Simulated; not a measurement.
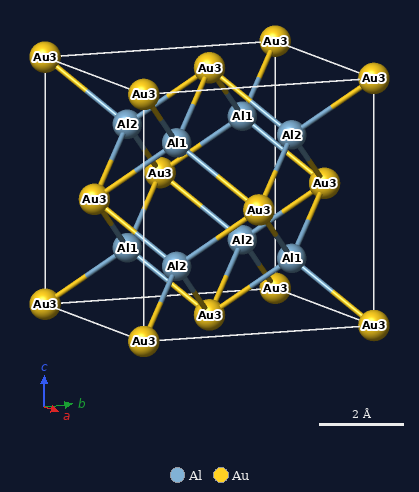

The structure (ball-and-stick view of the cell 4 times as large as that of the calculation, set on its symmetry axes, seen slightly off an axis; atoms are numbered from 1 in the order of the input). An atom can appear more than once, as a periodic image.

## Single-point calculation of Al$_{2}$Au

- system: Al$_{2}$Au (Fm-3m, 3 atoms in the cell)
- method: DFT, PBEsol, plane waves, PAW, no spin polarisation

The structure derives from an entry of the Crystallography Open Database. Some settings of this run were made unusual or wrong on purpose. Figures and captions count atoms from 1; the log counts them from 0 in places.

**Input**
```yaml
crystal:
  lattice:
    - [0.0, 3.0, 3.0]
    - [3.0, 0.0, 3.0]
    - [3.0, 3.0, 0.0]
  atoms:
    - { symbol: Al, position: [0.25, 0.25, 0.25] }
    - { symbol: Al, position: [0.75, 0.75, 0.75] }
    - { symbol: Au, position: [0.0, 0.0, 0.0] }
basis:
  ecutwfc: 420
  ecutrho_ratio: 4
kpoints:
  mp_grid: { grid: [1, 1, 1] }
hamiltonian:
  xc: pbesol
scf:
  occupations: { method: gaussian, width: 0.05 }
  max_iter: 100
output:
  forces: true
  stress: true
```

Run on 4 threads of Arm Neoverse V2, 24 GiB of memory available, shared host.

Command:
```bash
dft run input.yaml --threads 4 --pin off --max-ram 9216MiB --backend cpu --events-out ev --progress --plain --runs-dir out
```

**The program's output**
```
Engine: dft, aarch64-unknown-linux-gnu
Pseudopotentials: kind: paw
Pseudopotential: Al, paw, valence charge 3, recommended cutoff 420 eV (normal), Al.paw
Pseudopotential: Au, paw, valence charge 19, recommended cutoff 420 eV (normal), Au.paw
Functional definition: PBEsol
  exchange = pbesol_x
  correlation = pbesol_c
Crystal: 3 atoms, lattice volume = 54.000 Å³
Basis set: ecut = 420 eV, 1067 PW (Γ), exchange–correlation on 60×60×60 points (8 copies of the dense FFT grid, shifted against one another)
Bands: 17, of which v1, the nominal top of the filled ones, is band 13 counted from 1 (12 counted from 0)
Symmetry: 48 space group operations
Space group: Fm-3m (ITA 225), of the structure as read, at distance tolerance 3.8e-5 Å
k-points: 1
Non-local potential: Al, projectors of the file, l = 0: 2, l = 1: 2, l = 2: 1
Non-local potential: Au, projectors of the file, l = 0: 3, l = 1: 2, l = 2: 2, l = 3: 1
PAW form: soft (Blöchl's): semilocal exchange-correlation on the pseudo side does not see the compensation charge
PAW frozen core: Al, regenerated for the run's functional, and the local potential with it (the file was generated under x = pbe(κ = 0.804, μ = 0.2195149727645171), c = pbe(β = 0.06672455060314922))
PAW frozen core: Au, regenerated for the run's functional, and the local potential with it (the file was generated under x = pbe(κ = 0.804, μ = 0.2195149727645171), c = pbe(β = 0.06672455060314922))
PAW one-centre angular grid: Al, 110 points (default); XC on 64 Gauss nodes
PAW one-centre angular grid: Au, 590 points (default); XC on 64 Gauss nodes
Initial density: superposition of atomic densities (neutral atoms: chi_scale 0, normalization atom), corrected by the library's trained network
Initial wavefunctions: pseudopotential atomic-orbital guess
Functional: x = pbesol(κ = 0.804, μ = 0.12345679012345678), c = pbesol(β = 0.046)
SCF iter   1: F=—  HF=-14037.277407 eV  |F-HF|=—  |Δ(HF+E_count)|=         —  Δρ=4.86e-2  dr2=1.49e0  ethr=1.77e-3  ⟨swp⟩=4.0  Hψ=74  notcnv=0
preconditioner: auto → Kerker (q_TF=auto, 2.400 Å⁻¹)  [metal: Δε(μ)=0.000 eV  Ē_g=7.404 eV  σ=0.050 eV  W_gap=0.00  n_scr=14 (ndim 8)  ℏωp=20.8 eV  f_vac=0.007  D(μ)=67.70/eV (n_scr^D=3118)]
SCF iter   2: F=—  HF=-14037.070458 eV  |F-HF|=—  |Δ(HF+E_count)|=   2.07e-1  Δρ=2.31e-2  dr2=2.75e-1  ethr=1.77e-3  ⟨swp⟩=3.0  Hψ=40  notcnv=0
SCF iter   3: F=—  HF=-14037.038877 eV  |F-HF|=—  |Δ(HF+E_count)|=   3.16e-2  Δρ=1.07e-2  dr2=6.67e-2  ethr=1.10e-3  ⟨swp⟩=1.0  Hψ=17  notcnv=0
SCF iter   4: F=—  HF=-14037.025217 eV  |F-HF|=—  |Δ(HF+E_count)|=   1.37e-2  Δρ=2.01e-3  dr2=3.66e-3  ethr=2.67e-4  ⟨swp⟩=2.0  Hψ=30  notcnv=0
SCF iter   5: F=—  HF=-14037.024573 eV  |F-HF|=—  |Δ(HF+E_count)|=   6.44e-4  Δρ=6.03e-4  dr2=2.42e-4  ethr=1.47e-5  ⟨swp⟩=2.0  Hψ=23  notcnv=0
SCF iter   6: F=—  HF=-14037.024796 eV  |F-HF|=—  |Δ(HF+E_count)|=   2.22e-4  Δρ=1.59e-4  dr2=2.56e-5  ethr=9.70e-7  ⟨swp⟩=2.0  Hψ=27  notcnv=0
SCF iter   7: F=—  HF=-14037.024873 eV  |F-HF|=—  |Δ(HF+E_count)|=   7.75e-5  Δρ=4.91e-5  dr2=1.74e-6  ethr=1.03e-7  ⟨swp⟩=2.0  Hψ=27  notcnv=0
SCF iter   8: F=-14037.024875 eV  HF=-14037.024875 eV  |F-HF|=4.40e-8  |Δ(HF+E_count)|=   1.67e-6  Δρ=7.28e-6  dr2=2.25e-8  ethr=4.00e-10  ⟨swp⟩=4.0  Hψ=64  notcnv=0
SCF 1 converged in 8 iterations: F = -14037.024875 eV  dr2 = 2.25e-8
  greatest PAW one-centre occupation: 1.002 electrons in one spin orbital (limit 2), on the Au atom at site 2 (counted from 0), in its partial waves of l = 0
SCF converged after 8 iterations
Free energy (F): -14037.024875 eV
Harris-Foulkes:  -14037.024875 eV  (|F-HF|=4.40e-8)
Internal energy: -14036.940246 eV  (E = F + TS)
E sigma→0 (E₀):  -14036.982561 eV
Entropy (-TS):   -0.084628 eV (-28.209 meV/atom)
Fermi energy:    14.005575 eV
--- Per-component energies (eV) ---
  E_band       = -370.270195
  E_kinetic    = 663.633906
  E_local      = -2952.279047  (includes V_loc(G=0)·N_el)
  E_nonlocal   = 98.052794
  E_hartree    = 1259.149949
  E_xc         = -307.657770
  E_vxc        = -335.451431  (∫ρ·V_xc dr)
  E_paw        = -10470.103327  (= ΣΔE_a)
  E_vpaw       = -362.532848  (= ΣTr[D̂ρ^β])
  E_aug_tail   = 0.001357  (compensation charges beyond the density's cutoff)
  E_ewald      = -2328.085865
  E_core_change = 0.347757  (= ΣΔE_core)
  E_smearing   = -0.084628  (= −TS)
  E_closure    = -0.000000  (closes the sum)
  Σ components = -14037.024875   (vs F -14037.024875, Δ=0.00e0)
--- Forces (eV/Å), atoms counted from 1 ---
  atom   1  Al     0.00000000     0.00000000    -0.00000000
  atom   2  Al     0.00000000     0.00000000     0.00000000
  atom   3  Au     0.00000000    -0.00000000     0.00000000
  max |Σ_I F_I| component: 9.93e-24 eV/Å
--- Stress (GPa, compression-positive) ---
       51.555153      -0.000000       0.000000
       -0.000000      51.555153       0.000000
        0.000000      -0.000000      51.555153
  P = ⅓ Tr σ = 51.5552 GPa (515.552 kbar)
```

**What the run reported**

- outcome: converged
- space group (tolerance 0.01 Å): Fm-3m (225)
- electrons treated: 25
- free energy: −14037.0249 eV
- Fermi energy: 14.006 eV
- pressure: 51.56 GPa
- largest force (length of the vector): under 0.001 eV/Å
- peak memory: 0.28 GiB

This input holds a deliberate fault: one k-point for a small cell (`kpoints.mp_grid.grid`). One point cannot sample the zone of a small cell. The run converged all the same; its numbers are those of the faulty input and shouldn't be used.

The run behind this (3 atoms in its input) took 0.3 s (wall time) on 4 threads of Arm Neoverse V2. The machine was shared, and the program was a development build.
